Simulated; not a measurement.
## From LDA to G0W0: WSeS (2H monolayer)

How far does one-shot GW move the LDA gap of WSeS (2H monolayer)?

Calculated with an electronic-structure code; LDA, then G0W0 on it, plane waves, PAW.

**What was measured.**

- Gap 1.84 eV: optical gap, neutral exciton emission from PL; photoluminescence; 300 K; monolayer (non-encapsulated monolayer on SiO2/Si) (“The Defects Genome of 2D Janus Transition Metal Dichalcogenides”, 2024, arxiv:2403.06165).

## 1. The starting structure

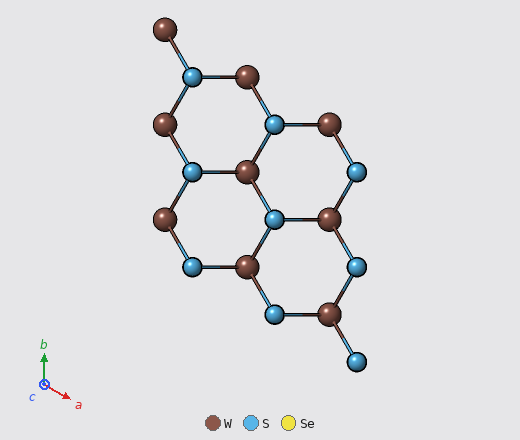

The starting structure, seen from above (tungsten brown, sulfur blue, selenium yellow). 3×3×1 cells are drawn.

The cell holds 3 atoms: 1 W, 1 S and 1 Se. Its edges and angles: a = 3.252 Å, b = 3.252 Å, c = 33.700 Å, α = 90.0°, β = 90.0°, γ = 120.0°. Vacuum lies along c.

The start is a generated structure, not a measured one. Spin-orbit coupling is left out unless a step names it. The Coulomb interaction is cut off across the vacuum.

The logs state that the PAW files were generated under PBE.

## 2. Relaxation

The structure is relaxed first.

This step: DFT, LDA, plane waves, PAW; PAW set soft_1.

File input.yaml:

```yaml
crystal:
  lattice:
    - [3.2525, 0.0, 0.0]
    - [-1.62625, 2.8167476258, 0.0]
    - [0.0, 0.0, 33.7]
  atoms:
    - { symbol: W, position: [0.3333333333, 0.6666666667, 0.5] }
    - { symbol: S, position: [0.6666666667, 0.3333333333, 0.5480712166] }
    - { symbol: Se, position: [0.6666666667, 0.3333333333, 0.4519287834] }
  periodic: [true, true, false]
kpoints:
  mp_grid: { grid: [9, 9, 1] }
hamiltonian:
  xc: lda
  pseudopotentials: { kind: paw, paw: { folder: soft_1 }, xc_functional: pbe }
scf:
  occupations: { method: fermi_dirac, width: 0.02 }
relax:
  f_tol: 0.01
  max_steps: 100
  cell: {}
```

On the command line:

```
$ dft run input.yaml --threads 4 --pin off --max-ram 17510MiB --backend cpu --events-out ev --progress --plain --runs-dir out
```

Numbers of over 12 decimals in the logs are rounded to 6 here.

Output:

```text
Engine: dft, aarch64-unknown-linux-gnu
Pseudopotentials: kind: paw
Pseudopotential: W, paw, valence charge 14, recommended cutoff 420 eV (normal), soft_1/W.paw
Pseudopotential: S, paw, valence charge 6, recommended cutoff 420 eV (normal), soft_1/S.paw
Pseudopotential: Se, paw, valence charge 16, recommended cutoff 420 eV (normal), soft_1/Se.paw
Functional definition: SPW92
  exchange = slater_x
  correlation = pw_c
Crystal: 3 atoms, lattice volume = 308.742 Å³
Basis set: ecut = 420 eV, 6161 PW (Γ)
Bands: 22, of which v1, the nominal top of the filled ones, is band 18 counted from 1 (17 counted from 0)
Symmetry: 6 space group operations
Space group: P3m1 (ITA 156), of the structure as read, at distance tolerance 6.8e-5 Å
k-points: 12 of 81 (time reversal used)
Non-local potential: W, projectors of the file, l = 0: 3, l = 1: 2, l = 2: 2, l = 3: 1
Non-local potential: S, projectors of the file, l = 0: 2, l = 1: 2, l = 2: 1
Non-local potential: Se, projectors of the file, l = 0: 2, l = 1: 2, l = 2: 3, l = 3: 1
PAW form: soft (Blöchl's): semilocal exchange-correlation on the pseudo side does not see the compensation charge
PAW frozen core: W, regenerated for the run's functional, and the local potential with it (the file was generated under x = pbe(κ = 0.804, μ = 0.219515), c = pbe(β = 0.066725))
PAW frozen core: S, regenerated for the run's functional, and the local potential with it (the file was generated under x = pbe(κ = 0.804, μ = 0.219515), c = pbe(β = 0.066725))
PAW frozen core: Se, regenerated for the run's functional, and the local potential with it (the file was generated under x = pbe(κ = 0.804, μ = 0.219515), c = pbe(β = 0.066725))
PAW one-centre angular grid: W, 590 points (default); XC on 64 Gauss nodes
PAW one-centre angular grid: S, 110 points (default); XC on 64 Gauss nodes
PAW one-centre angular grid: Se, 590 points (default); XC on 64 Gauss nodes
Initial density: superposition of atomic densities (neutral atoms: chi_scale 0, normalization atom)
Initial wavefunctions: pseudopotential atomic-orbital guess
Functional: x = slater, c = lda
SCF iter   1: F=—  HF=-16385.875853 eV  |F-HF|=—  |Δ(HF+E_count)|=         —  Δρ=1.66e-2  dr2=1.23e0  ethr=3.10e-3  ⟨swp⟩=17.7  Hψ=2386  notcnv=0
preconditioner: auto → Resta (q_TF=auto, 1.907 Å⁻¹)  ε∞=2.1  [insulator: Δε(μ)=1.611 eV  Ē_g=8.628 eV  σ=0.020 eV  W_gap=1.00  n_scr=20 (ndim 8)  ℏωp=9.0 eV  f_vac=0.784  D(μ)=0.00/eV (n_scr^D=0)  ε∞_Penn≈2.1  vacuum switching on, ρ_ref=5.4e-3 e/Å³]
SCF iter   2: F=—  HF=-16385.552187 eV  |F-HF|=—  |Δ(HF+E_count)|=   3.24e-1  Δρ=7.79e-3  dr2=6.26e-1  ethr=3.10e-3  ⟨swp⟩=3.8  Hψ=555  notcnv=0
SCF iter   3: F=—  HF=-16385.624014 eV  |F-HF|=—  |Δ(HF+E_count)|=   7.18e-2  Δρ=6.99e-3  dr2=1.56e0  ethr=1.74e-3  ⟨swp⟩=4.4  Hψ=534  notcnv=0  recentre
SCF iter   4: F=—  HF=-16385.474946 eV  |F-HF|=—  |Δ(HF+E_count)|=   1.49e-1  Δρ=2.11e-3  dr2=1.04e-2  ethr=1.74e-3  ⟨swp⟩=3.8  Hψ=490  notcnv=0
SCF iter   5: F=—  HF=-16385.477973 eV  |F-HF|=—  |Δ(HF+E_count)|=   3.03e-3  Δρ=1.42e-3  dr2=1.71e-2  ethr=2.89e-5  ⟨swp⟩=4.8  Hψ=801  notcnv=0
SCF iter   6: F=—  HF=-16385.475497 eV  |F-HF|=—  |Δ(HF+E_count)|=   2.48e-3  Δρ=3.16e-4  dr2=8.29e-4  ethr=2.89e-5  ⟨swp⟩=3.1  Hψ=455  notcnv=0
SCF iter   7: F=—  HF=-16385.475393 eV  |F-HF|=—  |Δ(HF+E_count)|=   1.04e-4  Δρ=9.13e-5  dr2=8.75e-5  ethr=2.30e-6  ⟨swp⟩=3.8  Hψ=667  notcnv=0
SCF iter   8: F=—  HF=-16385.475355 eV  |F-HF|=—  |Δ(HF+E_count)|=   3.83e-5  Δρ=2.84e-5  dr2=4.84e-6  ethr=2.43e-7  ⟨swp⟩=3.6  Hψ=556  notcnv=0
SCF iter   9: F=—  HF=-16385.475356 eV  |F-HF|=—  |Δ(HF+E_count)|=   1.17e-6  Δρ=6.35e-6  dr2=3.37e-7  ethr=1.34e-8  ⟨swp⟩=3.6  Hψ=541  notcnv=0
SCF iter  10: F=-16385.475356 eV  HF=-16385.475356 eV  |F-HF|=1.98e-8  |Δ(HF+E_count)|=   1.44e-7  Δρ=1.55e-6  dr2=1.16e-8  ethr=2.78e-10  ⟨swp⟩=7.9  Hψ=1269  notcnv=0
SCF 1 converged in 10 iterations: F = -16385.475356 eV  dr2 = 1.16e-8
  greatest PAW one-centre occupation: 1.000 electrons in one spin orbital (limit 2), on the Se atom at site 2 (counted from 0), in its partial waves of l = 2
relax step   1: F+E_penalty+E_count = -16385.47535629 eV  Δ(F+E_penalty+E_count) = +0.000e0 eV  max|allowed force component| = 2.485e0 eV/Å  Δτ_max = 0.0000 Å  P = -4.152 N/m  Ω = 308.742 Å³  fix = [c, alpha, beta]  reactions: c +0.000 N/m  (10 SCF iters, dr2 threshold 1.00e-7 eV, accepted)
[...]
relax step   2: F+E_penalty+E_count = -16385.60332014 eV  Δ(F+E_penalty+E_count) = -1.280e-1 eV  max|allowed force component| = 1.532e0 eV/Å  Δτ_max = 0.0885 Å  P = +1.233 N/m  Ω = 294.066 Å³  energy of the carried Pulay correction = +7.940e-4 eV  fix = [c, alpha, beta]  reactions: c +0.000 N/m  (10 SCF iters, dr2 threshold 3.00e-7 eV, accepted)
[...]
relax step   3: F+E_penalty+E_count = -16385.64149649 eV  Δ(F+E_penalty+E_count) = -3.818e-2 eV  max|allowed force component| = 1.828e-1 eV/Å  Δτ_max = 0.0340 Å  P = -0.250 N/m  Ω = 296.145 Å³  energy of the carried Pulay correction = +6.792e-4 eV  fix = [c, alpha, beta]  reactions: c -0.000 N/m  (8 SCF iters, dr2 threshold 3.00e-7 eV, accepted)
[...]
relax step   4: F+E_penalty+E_count = -16385.64233459 eV  Δ(F+E_penalty+E_count) = -8.381e-4 eV  max|allowed force component| = 6.633e-2 eV/Å  Δτ_max = 0.0087 Å  P = +0.065 N/m  Ω = 296.227 Å³  energy of the carried Pulay correction = +6.747e-4 eV  fix = [c, alpha, beta]  reactions: c +0.000 N/m  (7 SCF iters, dr2 threshold 3.00e-7 eV, accepted)
[...]
relax step   5: F+E_penalty+E_count = -16385.64246619 eV  Δ(F+E_penalty+E_count) = -1.316e-4 eV  max|allowed force component| = 2.999e-3 eV/Å  Δτ_max = 0.0028 Å  P = +0.012 N/m  Ω = 296.132 Å³  energy of the carried Pulay correction = +6.799e-4 eV  fix = [c, alpha, beta]  reactions: c +0.000 N/m  (5 SCF iters, dr2 threshold 2.75e-7 eV, accepted)
[...]
relax step   6: F+E_penalty+E_count = -16385.64181308 eV  Δ(F+E_penalty+E_count) = +6.531e-4 eV  max|allowed force component| = 2.955e-3 eV/Å  Δτ_max = 0.0000 Å  P = +0.010 N/m  Ω = 296.132 Å³  fix = [c, alpha, beta]  reactions: c +0.000 N/m  stress off target by 9.62e-3 N/m on what of the cell is left free  SCF on the basis re-selected at this cell (its energy is not comparable with the rows above)  (8 SCF iters)
basis re-selected at this cell: Δ(F+E_penalty+E_count) = +6.531e-4 eV, ΔP = -0.003 N/m vs the last step (what re-selecting the basis moved, of the pressure what is left beyond the Pulay correction that the steps carried, after the strain that the cell walked since its last selection, with what the two solves' SCF thresholds leave and, on support functions, any second-order correction that the steps lacked; it is no m [...]
SCF converged after 8 iterations
Free energy (F): -16385.641813 eV
Harris-Foulkes:  -16385.641813 eV  (|F-HF|=4.00e-11)
Internal energy: -16385.641813 eV  (E = F + TS)
E sigma→0 (E₀):  -16385.641813 eV
Fermi energy:    -4.739401 eV
--- Per-component energies (eV) ---
  E_band       = -1152.688311
  E_kinetic    = 643.189681
  E_local      = -96029.663714  (includes V_loc(G=0)·N_el)
  E_nonlocal   = -334.120527
  E_hartree    = 47673.298250
  E_xc         = -440.288380
  E_vxc        = -406.929268  (∫ρ·V_xc dr)
  E_paw        = -10947.184414  (= ΣΔE_a)
  E_vpaw       = -371.760707  (= ΣTr[D̂ρ^β])
  E_aug_tail   = -0.000211  (compensation charges beyond the density's cutoff)
  E_ewald      = 43046.473695
  E_core_change = 2.653807  (= ΣΔE_core)
  E_smearing   = -0.000000  (= −TS)
  E_closure    = -0.000000  (closes the sum)
  Σ components = -16385.641813   (vs F -16385.641813, Δ=0.00e0)
--- Forces (eV/Å), atoms counted from 1 ---
  atom   1  W      0.00000000     0.00000000    -0.00258663
  atom   2  S      0.00000000     0.00000000     0.00164121
  atom   3  Se    -0.00000000    -0.00000000     0.00205156
  max |Σ_I F_I| component: 1.11e-3 eV/Å
--- 2D stress c σ (N/m, compression-positive) ---
        0.009618       0.000000       0.000000
        0.000000       0.009618      -0.000000
        0.000000      -0.000000       0.000000
  P = ½ c Tr σ = 0.0096 N/m
--- Relaxed structure (5 steps of the walk, 5 accepted, 1 SCFs on fresh bases) ---
  F+E_penalty+E_count = -16385.64181308 eV   max|allowed force component| = 2.955e-3 eV/Å   (the final SCF, on the basis selected at the relaxed cell)
  cell:  # Å, volume = 296.1322 Å³
    - [3.185390, 0, 0]
    - [-1.592695, 2.758628, 0]
    - [0, 0, 33.7]
  atoms:
    - { symbol: W, position: [0.333333, 0.666667, 0.501696] }
    - { symbol: S, position: [0.666667, 0.333333, 0.547008] }
    - { symbol: Se, position: [0.666667, 0.333333, 0.451295] }
```

Wall time 11 s (4 threads of Arm Neoverse V2, shared host); peak memory 0.54 GiB; 39 s of CPU time.

The steps of the relaxation:

```tsv
step	energy less that of the first step (eV)	largest force component (eV/Å)	volume (Å³)
1	0.0000	2.4848	308.74
2	-0.1280	1.5319	294.07
3	-0.1661	0.1828	296.15
4	-0.1670	0.0663	296.23
5	-0.1671	0.0030	296.13
6*	-0.1665	0.0030	296.13
```

Relaxation steps marked * repeat the geometry before them on a plane-wave basis chosen anew for their cell, so energy and pressure can jump there.

The run keeps the 6 symmetry operations that it works with, so distortions that break them were not tested.

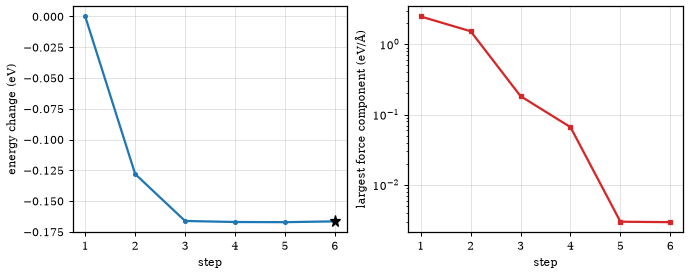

Energy and largest force along the relaxation. Stars mark steps on a basis chosen anew.

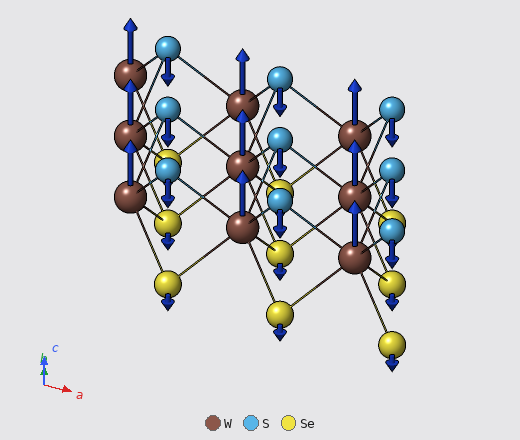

Displacements in the relaxation, exaggerated, measured against the changing cell; the longest in the cell stands for 0.06 Å. 3×3×1 cells are drawn.

```tsv
cell as run	before	after	change
a (Å)	3.252	3.185	-2.1 %
b (Å)	3.252	3.185	-2.1 %
```

The atoms that moved most (Å, along periodic axes as changes of fractional coordinates times the final cell, across vacuum about the mean position):

```tsv
atom	dx	dy	dz	length
W1	0.000	0.000	0.057	0.057
S2	0.000	0.000	-0.036	0.036
Se3	0.000	0.000	-0.021	0.021
```

Final coordinates:

```xyz
3
Lattice="3.1854 0.0000 0.0000 -1.5927 2.7586 0.0000 0.0000 0.0000 33.7000" Properties=species:S:1:pos:R:3
W     0.0000    1.8391   16.9072
S     1.5927    0.9195   18.4342
Se    1.5927    0.9195   15.2087
```

## 3. Bands along the symmetry lines

Levels along a band path and on the mesh show where this functional puts the band edges.

The cell differs from the one that the last finished run ended in (c 33.700 → 29.700 Å).

File input.yaml:

```yaml
crystal:
  lattice:
    - [3.1853897132, 0.0, 0.0]
    - [-1.5926948566, 2.7586284126, 0.0]
    - [0.0, 0.0, 29.7]
  atoms:
    - { symbol: W, position: [0.3333333333, 0.6666666667, 0.5028869864] }
    - { symbol: S, position: [0.6666666667, 0.3333333333, 0.5543018552] }
    - { symbol: Se, position: [0.6666666667, 0.3333333333, 0.4456981448] }
  periodic: [true, true, false]
kpoints:
  mp_grid: { grid: [9, 9, 1] }
  band_path:
    path:
      - [0, 0, 0]
      - [0.5, 0, 0]
      - [0.3333333333333, 0.3333333333333, 0]
      - [0, 0, 0]
    npoints: 10
hamiltonian:
  xc: lda
  pseudopotentials: { kind: paw, paw: { folder: soft_1 }, xc_functional: pbe }
scf:
  occupations: { method: fermi_dirac, width: 0.02 }
  n_extra_bands: 5
output:
  eigenvalues: true
  forces: true
  stress: true
  write_density: true
  write_potential: true
  elf: true
  volumetric_format: npy
```

Output:

```text
[...]
Crystal: 3 atoms, lattice volume = 260.983 Å³
Basis set: ecut = 420 eV, 5127 PW (Γ)
Bands: 23, of which v1, the nominal top of the filled ones, is band 18 counted from 1 (17 counted from 0)
Symmetry: 6 space group operations
[...]
k-points: 12 of 81 (time reversal used)
[...]
SCF iter   1: F=—  HF=-16386.099916 eV  |F-HF|=—  |Δ(HF+E_count)|=         —  Δρ=1.80e-2  dr2=1.57e0  ethr=3.10e-3  ⟨swp⟩=18.8  Hψ=2619  notcnv=0
[...]
SCF iter  11: F=-16385.641772 eV  HF=-16385.641772 eV  |F-HF|=1.16e-8  |Δ(HF+E_count)|=   4.71e-8  Δρ=1.63e-6  dr2=1.04e-8  ethr=2.78e-10  ⟨swp⟩=28.6  Hψ=2942  notcnv=0
SCF 1 converged in 11 iterations: F = -16385.641772 eV  dr2 = 1.04e-8
[...]
NSCF: frozen V_eff on 31 k-points
WARN: The output density's exchange-correlation potential varies sharply where the density is thin. Do not read a vacuum level from v_tot or v_xc, or from such a field of the output density. On a cell that repeats whose density bears no net charge and no dipole along the vacuum's axis use v_es (v_loc + v_h of the components); under efield.dipole_correction with no amplitude use v_es + v_field, which holds any externa [...]
SCF converged after 11 iterations
Free energy (F): -16385.641772 eV
[...]
Internal energy: -16385.641772 eV  (E = F + TS)
E sigma→0 (E₀):  -16385.641772 eV
Fermi energy:    -4.739771 eV
[...]
--- Forces (eV/Å), atoms counted from 1 ---
  atom   1  W      0.00000000    -0.00000000    -0.00264240
  atom   2  S      0.00000000     0.00000000     0.00055751
  atom   3  Se     0.00000000     0.00000000     0.00213313
  max |Σ_I F_I| component: 4.82e-5 eV/Å
--- 2D stress c σ (N/m, compression-positive) ---
        0.009559       0.000000       0.000000
        0.000000       0.009559       0.000000
        0.000000       0.000000       0.000000
  P = ½ c Tr σ = 0.0096 N/m
--- Band table (eV; the first three rows and the last of 12) ---
  k-point 0: bands = [... 14 lower, -7.9937, -6.8862, -6.8862, -5.8352, -2.5571, -2.5571, -2.2761, -2.2761, ... 1 higher]
  k-point 1: bands = [... 14 lower, -8.2196, -7.1516, -6.9212, -5.8988, -3.0047, -2.7568, -2.5479, -2.1647, ... 1 higher]
  k-point 2: bands = [... 14 lower, -8.1695, -7.3097, -7.2573, -6.3595, -3.5880, -2.9328, -2.5960, -1.5258, ... 1 higher]
  k-point 11: bands = [... 14 lower, -9.4508, -8.9899, -8.0071, -5.6727, -3.7898, -2.5733, -1.6809, -0.0881, ... 1 higher]
```

The job ended after 4.4 s (4 threads; peak memory 0.52 GiB).

This step gave:

```yaml
filled_bands: 18
gap: 1.830 eV
valence_top_at: K
conduction_bottom_at: k = (0.167, 0.167, 0.000)
least_direct_gap: 1.883 eV
cell_height: 29.7 Å
thickness_between_outer_atoms: 3.226 Å
ionisation_potential_top_face: 6.026 eV
electron_affinity_top_face: 4.196 eV
```

Over mesh and path the gap is 1.830 eV, from k = (0.333, 0.333, 0.000) to k = (0.167, 0.167, 0.000). The least direct gap found is 1.883 eV, at k = (0.333, 0.333, 0.000). On the 9×9×1 mesh alone the same run gives 1.883 eV, so that mesh misses an edge of LDA: 1.883 − 1.830 = +0.053 eV. The program's warnings for this run: xc potential rough in thin density.

Electronic bands along the path, in eV, zero at the top of the highest nominally filled band:

```tsv
point	band 15	band 16	band 17	band 18	band 19	band 20	band 21	band 22
Γ	-2.32	-1.21	-1.21	-0.16	3.12	3.12	3.40	3.40
M	-3.25	-2.16	-0.90	-0.87	2.86	3.13	3.96	4.82
K	-3.78	-3.32	-2.33	0.00	1.88	3.10	3.99	5.58
Γ	-2.32	-1.21	-1.21	-0.16	3.12	3.12	3.40	3.40
```

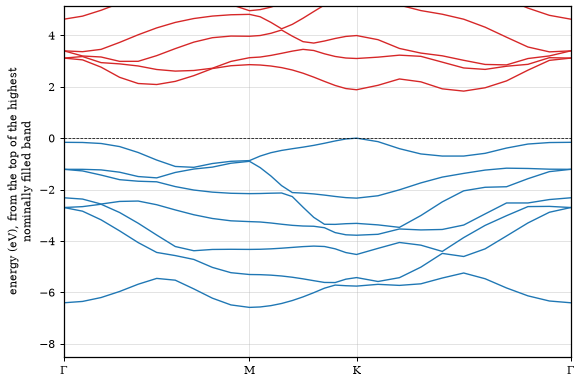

Electronic bands along the path; lines of filled and empty bands in two colours.

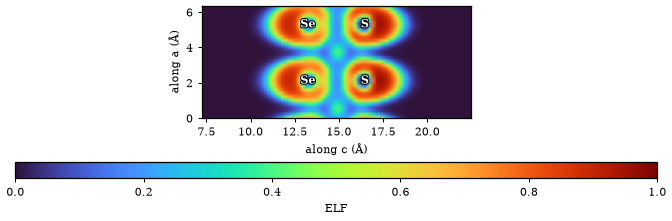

ELF in the ca plane at fractional y = 0.333, with atoms of S and Se within 0.2 Å of it. It is the smooth field of the valence electrons, not physical close to the nuclei. The far vacuum is left out of the map.

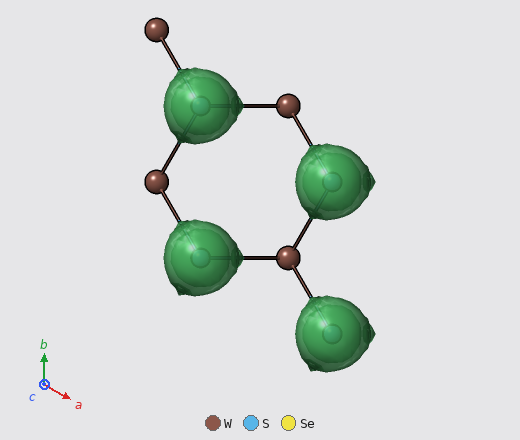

Surface of ELF = 0.85. 2×2×1 cells are drawn.

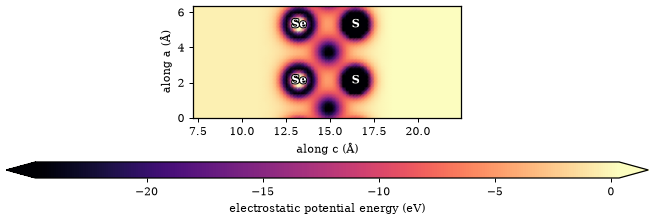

Electrostatic potential energy in the ca plane at fractional y = 0.333, with atoms of S and Se within 0.2 Å of it. With pseudopotentials it is smooth inside the atoms' cores, unlike the true potential. The far vacuum is left out of the map.

[end of part 1 of 2]

[Paths, hosts, dates, memory and timing lines, banners, echoed tables and standing remarks are left out of the program output.]

[Logs are printed without paths, hosts, clocks, repeated set-up lines and the standing remarks that a program may print on its own settings, such as how far it seeks lower states.]

[Runs of the session that timed out or met a known fault of the program may be left out.]

[Cells called generated may have been cut or substituted from an entry of the Crystallography Open Database or the Materials Project.]

[Hosts, paths, dates, database ids (printed as entryN), source tags and the programs' standing remarks are cut or masked in the printed files.]
